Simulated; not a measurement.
# TiAl: projected density of states

TiAl, cubic, space group Pm3̄m (No. 221), a = 3.179 Å. An LDA calculation by the program (a plane-wave cutoff of 420 eV and 12 × 12 × 12 k-points); the density of states was taken on 18 × 18 × 18 k-points. Zero is the Fermi level.

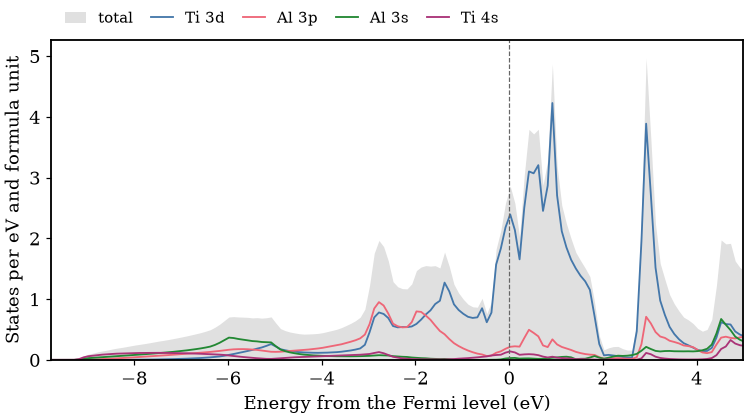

At the Fermi level lie 2.8 states per eV and formula unit, mostly Ti 3d (84 %). From the Fermi level filled states run without a break down to −9.2 eV; the lowest 1 eV of this range is a mix of Ti 4s (56 %), Al 3s (32 %) and Al 3p (11 %).

The structure is taken as given: this run doesn't tell whether it is the form that the compound takes at room conditions.

The run (SCF, fields at the nuclei and DOS, LDA, TiAl, 2 atoms, k-mesh 12×12×12, cutoff 420 eV, dense mesh 18×18×18) took 2.6 s on 8 threads of AMD EPYC 7B13 (Zen 3), shared host.
